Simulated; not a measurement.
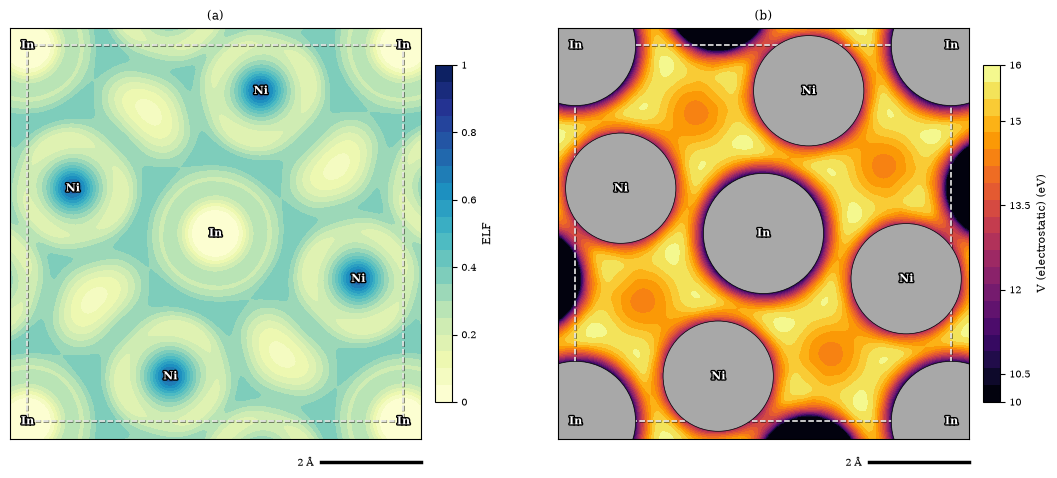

*La₂InNi₂. (a) electron localisation function; (b) electrostatic potential (local pseudopotential plus Hartree) felt by an electron on the (001) plane of the conventional cell. Grey discs cover the atomic cores in the potential map.*

Space group P4/mbm; a structure from a database of computed crystals, not necessarily the ambient phase; computed without spin polarisation.

The calculation used an electronic-structure code, DFT PBEsol, scalar-relativistic, plane waves, PAW.

```
La In Ni
1.0
     7.51543    0.00000    0.00000
     0.00000    7.51543    0.00000
     0.00000    0.00000    3.81810
La In Ni
4 2 4
Direct
  0.17543 0.67543 0.50000
  0.82457 0.32457 0.50000
  0.32457 0.17543 0.50000
  0.67543 0.82457 0.50000
  0.50000 0.50000 0.00000
  0.00000 0.00000 0.00000
  0.62038 0.12038 0.00000
  0.37962 0.87962 0.00000
  0.87962 0.62038 0.00000
  0.12038 0.37962 0.00000
```

**What do the fields say about this system?**

- Atoms in the plane: In and Ni.
- In–Ni (2.99 Å): the ELF is about 0.40 at the midpoint.
- The features right at Ni lie inside the PAW spheres, where the map follows smoothed inner orbitals and isn't to be read closely.
- Outside the cores the potential energy rises away from the atoms and is highest about 1.7 Å from the nearest atoms; its zero is arbitrary.

Timing: the PBEsol single point behind this (10 atoms in its input) took 95 s on 4 threads of Intel Xeon Platinum 8259CL (Skylake/Cascade Lake), with a peak memory of 2.1 GiB. Launch command: `dft run input.yaml --threads 4 --pin off --max-ram 10240MiB --backend cpu --events-out ev --progress --plain --runs-dir out`. The host was shared, so the time is rough. The program was a development build.
